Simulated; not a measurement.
**Molecular dynamics of C2H9BOSi (part 1 of 3)**

- system: C2H9BOSi, SMILES BCOC[SiH3]
- method: RKS revPBE/def2-SVP

The geometry comes from this level: PBE0-D4/def2-TZVP. Figures and captions count atoms from 1; the log counts them from 0 in places.

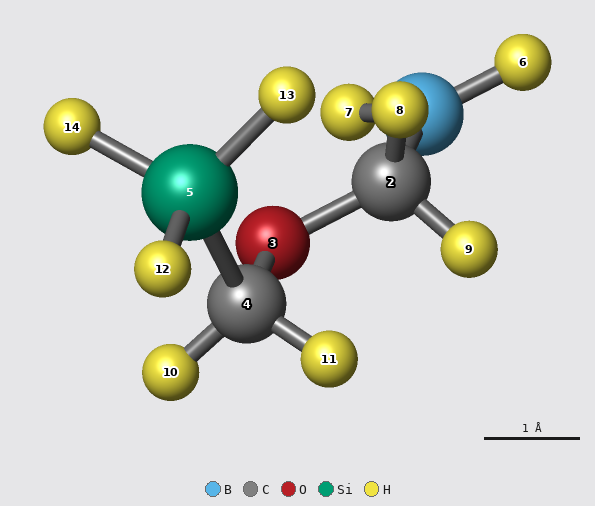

The structure as given in the input (ball-and-stick view, seen at a tilt; atoms are numbered from 1 in the order of the input).

Input file
```yaml
crystal:
  periodic: [false, false, false]
  atoms:
    - {symbol: B, position_ang: [-1.471914, 2.165131, 0.354104]}
    - {symbol: C, position_ang: [-0.294748, 1.195424, 0.100175]}
    - {symbol: O, position_ang: [-0.585070, 0.139793, -0.779198]}
    - {symbol: C, position_ang: [0.504010, -0.734938, -0.995283]}
    - {symbol: Si, position_ang: [0.772969, -2.000572, 0.396620]}
    - {symbol: H, position_ang: [-1.272828, 3.098232, 1.076645]}
    - {symbol: H, position_ang: [-2.547408, 2.003065, -0.138077]}
    - {symbol: H, position_ang: [0.044409, 0.826180, 1.088628]}
    - {symbol: H, position_ang: [0.569259, 1.787449, -0.263180]}
    - {symbol: H, position_ang: [0.283850, -1.289260, -1.913388]}
    - {symbol: H, position_ang: [1.429585, -0.169860, -1.185962]}
    - {symbol: H, position_ang: [1.919816, -2.874327, 0.026589]}
    - {symbol: H, position_ang: [1.083289, -1.345649, 1.696246]}
    - {symbol: H, position_ang: [-0.447917, -2.830065, 0.564983]}
basis:
  gaussian: {orbitals: def2-SVP}
hamiltonian: {xc: {name: revPBE}}
md: {timestep: 0.5 fs, n_steps: 30, ensemble: nvt_langevin, temperature: 1000, initial_velocities: maxwell_boltzmann, friction: 0.01, seed: 895}
```

Launched with:
```bash
dft run in.yaml --threads 4 --pin off --events-out ev --progress --plain --max-ram 10444MiB
```

Output
```
Functional definition: revPBE
  name "revPBE"
  cite "Zhang & Yang, Phys. Rev. Lett. 80, 890 (1998) doi:10.1103/PhysRevLett.80.890"
  cite "Perdew, Burke & Ernzerhof, Phys. Rev. Lett. 77, 3865 (1996) doi:10.1103/PhysRevLett.77.3865"
  parameter kappa = 1.245
  parameter beta = 0.06672455060314922
  exchange = pbe_x(kappa = kappa, mu = beta*pi^2/3)
  correlation = pbe_c(beta = beta)
1331 factors; their error is unknown
mean field evaluation 1: about -12803.6990 eV, gradient 5.1e1 eV
mean field evaluation 2: about -12794.1564 eV, gradient 8.0e1 eV
mean field evaluation 4: about -12810.5777 eV, gradient 6.5e0 eV
mean field evaluation 8: about -12810.6585 eV, gradient 1.2e-1 eV
mean field evaluation 16: about -12810.5879 eV, gradient 1.6e-4 eV
mean field -12810.58794000 eV, -470.7804234668 hartree, gradient 5.6e-5 eV, S^2 0.000000; 0 other end points of the search recorded, 0 dependent functions left out
the calculation of the forces begins
reference -12810.58799210 eV, -470.7804253814 hartree; 24, 24 occupied and 95, 95 virtual orbitals, 1331 factors
md step     0: t =     0.00 fs  T =   928.6 K  F+E_penalty+E_count = -12810.58794000 eV  E_kin = 1.680380 eV  (27 SCF iters)
these checks for a lower state are left out or cut short: starts, cluster_reference, orbital_swaps, neighbouring_geometries, increment
1331 factors; their error is unknown
mean field -12810.53055087 eV, -470.7783144550 hartree, gradient 2.2e-5 eV, S^2 0.000000; 0 other end points of the search recorded, 0 dependent functions left out
the calculation of the forces begins
reference -12810.53060288 eV, -470.7783163663 hartree; 24, 24 occupied and 95, 95 virtual orbitals, 1331 factors
md step     1: t =     0.50 fs  T =   870.0 K  F+E_penalty+E_count = -12810.53055087 eV  E_kin = 1.574431 eV  (29 SCF iters)
[... from here on the SCF iterations and repeated set-up lines of each step are left out, up to the last step ...]
md step     2: t =     1.00 fs  T =   761.3 K  F+E_penalty+E_count = -12810.42035110 eV  E_kin = 1.377631 eV  (29 SCF iters)
md step     3: t =     1.50 fs  T =   705.1 K  F+E_penalty+E_count = -12810.28859946 eV  E_kin = 1.276067 eV  (29 SCF iters)
md step     4: t =     2.00 fs  T =   624.6 K  F+E_penalty+E_count = -12810.17642718 eV  E_kin = 1.130283 eV  (30 SCF iters)
md step     5: t =     2.50 fs  T =   603.5 K  F+E_penalty+E_count = -12810.10457987 eV  E_kin = 1.092141 eV  (30 SCF iters)
md step     6: t =     3.00 fs  T =   593.7 K  F+E_penalty+E_count = -12810.05845410 eV  E_kin = 1.074383 eV  (30 SCF iters)
md step     7: t =     3.50 fs  T =   560.8 K  F+E_penalty+E_count = -12810.01898881 eV  E_kin = 1.014861 eV  (30 SCF iters)
md step     8: t =     4.00 fs  T =   573.0 K  F+E_penalty+E_count = -12809.96993783 eV  E_kin = 1.036869 eV  (30 SCF iters)
md step     9: t =     4.50 fs  T =   563.2 K  F+E_penalty+E_count = -12809.89934267 eV  E_kin = 1.019104 eV  (31 SCF iters)
md step    10: t =     5.00 fs  T =   535.6 K  F+E_penalty+E_count = -12809.80439728 eV  E_kin = 0.969263 eV  (31 SCF iters)
md step    11: t =     5.50 fs  T =   478.8 K  F+E_penalty+E_count = -12809.70000509 eV  E_kin = 0.866523 eV  (31 SCF iters)
md step    12: t =     6.00 fs  T =   457.5 K  F+E_penalty+E_count = -12809.60243911 eV  E_kin = 0.827919 eV  (30 SCF iters)
md step    13: t =     6.50 fs  T =   405.6 K  F+E_penalty+E_count = -12809.52148914 eV  E_kin = 0.733968 eV  (31 SCF iters)
md step    14: t =     7.00 fs  T =   344.2 K  F+E_penalty+E_count = -12809.46851602 eV  E_kin = 0.622819 eV  (32 SCF iters)
md step    15: t =     7.50 fs  T =   347.2 K  F+E_penalty+E_count = -12809.44407200 eV  E_kin = 0.628221 eV  (31 SCF iters)
md step    16: t =     8.00 fs  T =   348.0 K  F+E_penalty+E_count = -12809.44803592 eV  E_kin = 0.629770 eV  (31 SCF iters)
md step    17: t =     8.50 fs  T =   368.4 K  F+E_penalty+E_count = -12809.47737483 eV  E_kin = 0.666726 eV  (29 SCF iters)
md step    18: t =     9.00 fs  T =   397.8 K  F+E_penalty+E_count = -12809.52646125 eV  E_kin = 0.719803 eV  (31 SCF iters)
md step    19: t =     9.50 fs  T =   419.3 K  F+E_penalty+E_count = -12809.59337885 eV  E_kin = 0.758869 eV  (31 SCF iters)
md step    20: t =    10.00 fs  T =   459.2 K  F+E_penalty+E_count = -12809.67721497 eV  E_kin = 0.830963 eV  (31 SCF iters)
md step    21: t =    10.50 fs  T =   517.0 K  F+E_penalty+E_count = -12809.77332675 eV  E_kin = 0.935648 eV  (30 SCF iters)
md step    22: t =    11.00 fs  T =   565.7 K  F+E_penalty+E_count = -12809.87517578 eV  E_kin = 1.023717 eV  (31 SCF iters)
md step    23: t =    11.50 fs  T =   652.6 K  F+E_penalty+E_count = -12809.96656510 eV  E_kin = 1.180892 eV  (31 SCF iters)
md step    24: t =    12.00 fs  T =   666.5 K  F+E_penalty+E_count = -12810.01553619 eV  E_kin = 1.206097 eV  (31 SCF iters)
md step    25: t =    12.50 fs  T =   630.0 K  F+E_penalty+E_count = -12810.00506387 eV  E_kin = 1.140025 eV  (31 SCF iters)
md step    26: t =    13.00 fs  T =   597.1 K  F+E_penalty+E_count = -12809.93325200 eV  E_kin = 1.080501 eV  (31 SCF iters)
md step    27: t =    13.50 fs  T =   556.5 K  F+E_penalty+E_count = -12809.82574736 eV  E_kin = 1.007099 eV  (30 SCF iters)
md step    28: t =    14.00 fs  T =   498.3 K  F+E_penalty+E_count = -12809.73997626 eV  E_kin = 0.901677 eV  (31 SCF iters)
md step    29: t =    14.50 fs  T =   508.6 K  F+E_penalty+E_count = -12809.72587290 eV  E_kin = 0.920471 eV  (31 SCF iters)
these checks for a lower state are left out or cut short: starts, cluster_reference, orbital_swaps, neighbouring_geometries, increment
1331 factors; their error is unknown
mean field -12809.78404532 eV, -470.7508808821 hartree, gradient 7.6e-6 eV, S^2 0.000000; 0 other end points of the search recorded, 0 dependent functions left out
the calculation of the forces begins
reference -12809.78409660 eV, -470.7508827666 hartree; 24, 24 occupied and 95, 95 virtual orbitals, 1331 factors
1331 factors; their error is unknown
mean field evaluation 256: about -12809.8556 eV, gradient 1.3e-1 eV
mean field -12809.78404532 eV, -470.7508808821 hartree, gradient 8.5e-6 eV, S^2 0.000000; 1 other end points of the search recorded, 0 dependent functions left out
the calculation of the forces begins
reference -12809.78409660 eV, -470.7508827666 hartree; 24, 24 occupied and 95, 95 virtual orbitals, 1331 factors
md step    30: t =    15.00 fs  T =   556.3 K  F+E_penalty+E_count = -12809.78404532 eV  E_kin = 1.006720 eV  (28 SCF iters)
```

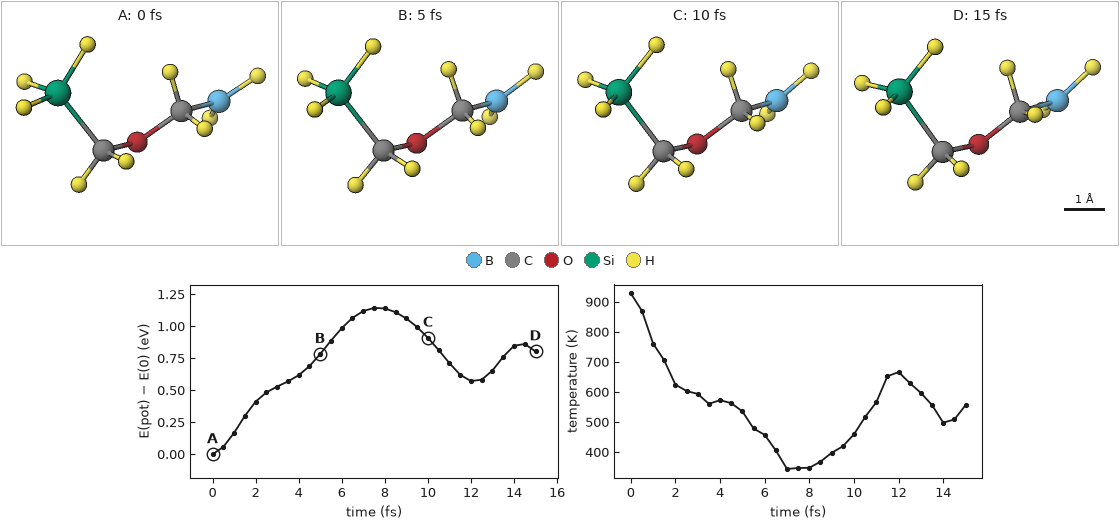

Frames of the molecular dynamics (ball-and-stick, seen at a tilt) above the curves, on which the letters mark them. The trajectory kept here has 31 frames over 15 fs. The temperature starts at 929 K, ranges from 344 to 929 K and averages 506 K over the second half. The potential energy ends 0.804 eV above its first value. After an unweighted best fit of the last frame on the first, the root-mean-square displacement is 0.24 Å, and H12 has moved furthest (0.46 Å).

```
Total energy: -12809.78409660 eV, -470.7508827666 hartree
Atom 0 at    -1.490396     2.108172     0.345538 Å, force     1.820246    -0.177368     1.441328 eV/Å
Atom 1 at    -0.233136     1.158938     0.038343 Å, force    -5.521074    -0.095916     1.607315 eV/Å
Atom 2 at    -0.617466     0.156793    -0.849658 Å, force     1.486878    -0.220468    -0.544927 eV/Å
Atom 3 at     0.466686    -0.764097    -1.069190 Å, force     0.162734    -0.109635    -1.017839 eV/Å
Atom 4 at     0.798472    -1.942604     0.409940 Å, force     0.164504     1.181567    -0.628734 eV/Å
Atom 5 at    -1.345026     2.959959     1.241038 Å, force    -0.013561    -0.012602    -0.638340 eV/Å
Atom 6 at    -2.586540     1.759941     0.071499 Å, force    -0.713240    -0.114444    -0.501700 eV/Å
Atom 7 at    -0.197987     0.780265     1.132524 Å, force    -0.328158    -0.020622    -0.215794 eV/Å
Atom 8 at     0.712638     1.528444     0.000953 Å, force     3.732986     1.579346    -0.908205 eV/Å
Atom 9 at     0.049320    -1.410645    -1.882535 Å, force     0.559900     0.040775    -0.087381 eV/Å
Atom 10 at     1.497860    -0.286458    -1.455297 Å, force    -1.818325    -0.515402     0.595358 eV/Å
Atom 11 at     2.136849    -2.354332     0.011811 Å, force     0.771010    -1.057002    -0.015467 eV/Å
Atom 12 at     1.015669    -1.099504     1.593880 Å, force    -0.075483     0.118192     0.759368 eV/Å
Atom 13 at    -0.319234    -2.882458     0.560060 Å, force    -0.228416    -0.596421     0.155017 eV/Å
Dipole moment:     0.261054    -0.134767     0.012201 e Å
```

Trajectory as extended XYZ (Å, eV, eV/Å), 31 frames, from step=0 to step=30
```
14
Properties=species:S:1:pos:R:3:forces:R:3 step=0 time_fs=0.0 energy=-12810.58794 temperature=928.6
B    -1.4719    2.1651    0.3541    0.0820  -0.0060   0.0200
C    -0.2947    1.1954    0.1002   -0.3046  -0.0258  -0.1498
O    -0.5851    0.1398   -0.7792   -0.4857  -0.1116  -0.2411
C     0.5040   -0.7349   -0.9953   -0.1304   0.0230   0.0886
Si    0.7730   -2.0006    0.3966    0.0627  -0.1676   0.0866
H    -1.2728    3.0982    1.0766    0.0617   0.4143   0.3116
H    -2.5474    2.0031   -0.1381   -0.4832  -0.0551  -0.2065
H     0.0444    0.8262    1.0886    0.1905  -0.0698   0.5376
H     0.5693    1.7874   -0.2632    0.4642   0.3749  -0.1027
H     0.2838   -1.2893   -1.9134   -0.0747  -0.3217  -0.4923
H     1.4296   -0.1699   -1.1860    0.5537   0.2436  -0.1404
H     1.9198   -2.8743    0.0266    0.2711  -0.2238  -0.0608
H     1.0833   -1.3456    1.6962    0.0685   0.1241   0.2973
H    -0.4479   -2.8301    0.5650   -0.2758  -0.1983   0.0519
14
Properties=species:S:1:pos:R:3:forces:R:3 step=1 time_fs=0.5 energy=-12810.53055 temperature=870.0
B    -1.4696    2.1572    0.3560    0.2004   0.4772   0.3443
C    -0.2927    1.2008    0.1018   -0.9987  -1.0112   0.1010
O    -0.5821    0.1377   -0.7817   -0.8166   0.0385  -0.1471
C     0.4983   -0.7353   -0.9955    0.2671   0.2541   0.0824
Si    0.7719   -1.9992    0.3964    0.0809  -0.2011  -0.0180
H    -1.2633    3.0981    1.0912   -0.0102   0.1504   0.1043
H    -2.5400    2.0066   -0.1313   -0.6603  -0.1060  -0.2735
H     0.0381    0.8216    1.0926    0.1342  -0.0316   0.4877
H     0.5576    1.7498   -0.2541    1.3898   1.0501  -0.4457
H     0.2905   -1.2956   -1.9074   -0.1892  -0.3930  -0.6419
H     1.4142   -0.1483   -1.2123    0.4652   0.0003  -0.0149
H     1.9434   -2.8446    0.0216    0.1675  -0.2475  -0.0297
H     1.0829   -1.3320    1.6805    0.0886   0.1696   0.4449
H    -0.4589   -2.8257    0.5795   -0.1187  -0.1498   0.0061
14
Properties=species:S:1:pos:R:3:forces:R:3 step=2 time_fs=1.0 energy=-12810.42035 temperature=761.3
B    -1.4674    2.1496    0.3572    0.2679   0.9252   0.6302
C    -0.2908    1.2058    0.1032   -1.7314  -1.9307   0.3661
O    -0.5790    0.1358   -0.7841   -1.1580   0.1865  -0.0510
C     0.4926   -0.7359   -0.9956    0.6685   0.4584  -0.0015
Si    0.7708   -1.9977    0.3962    0.1145  -0.2360  -0.1003
H    -1.2544    3.0982    1.1053   -0.0794  -0.0927  -0.0915
H    -2.5356    2.0084   -0.1247   -0.7804  -0.1461  -0.3163
H     0.0314    0.8191    1.0973    0.0820   0.0003   0.4301
H     0.5503    1.7159   -0.2461    2.3369   1.6757  -0.7928
H     0.2967   -1.3037   -1.9032   -0.2792  -0.4148  -0.7198
H     1.3993   -0.1261   -1.2365    0.3671  -0.2643   0.1106
H     1.9663   -2.8157    0.0163    0.0564  -0.2630   0.0059
H     1.0820   -1.3175    1.6663    0.1053   0.2057   0.5690
H    -0.4693   -2.8217    0.5939    0.0297  -0.1043  -0.0388
14
Properties=species:S:1:pos:R:3:forces:R:3 step=3 time_fs=1.5 energy=-12810.28860 temperature=705.1
B    -1.4651    2.1422    0.3581    0.2283   1.3066   0.8398
C    -0.2890    1.2102    0.1042   -2.3502  -2.6684   0.5729
O    -0.5761    0.1344   -0.7864   -1.4837   0.3060   0.0291
C     0.4868   -0.7370   -0.9957    1.0572   0.6394  -0.1660
Si    0.7700   -1.9960    0.3961    0.1848  -0.2608  -0.1500
H    -1.2475    3.0969    1.1190   -0.1370  -0.2904  -0.2574
H    -2.5354    2.0083   -0.1191   -0.7965  -0.1705  -0.3157
H     0.0234    0.8179    1.1022    0.0413   0.0205   0.3821
H     0.5486    1.6864   -0.2392    3.1456   2.1555  -1.0749
H     0.3032   -1.3130   -1.9016   -0.3514  -0.3847  -0.7197
H     1.3852   -0.1041   -1.2590    0.2602  -0.5402   0.2390
H     1.9903   -2.7868    0.0112   -0.0714  -0.2660   0.0481
H     1.0797   -1.3023    1.6546    0.1153   0.2256   0.6538
H    -0.4780   -2.8176    0.6075    0.1573  -0.0725  -0.0810
```

Time and hardware: the run behind this (14 atoms in its input) needed 39 s of wall time on 4 threads of Arm Neoverse V1. The host was shared with other jobs. The program was a development build.
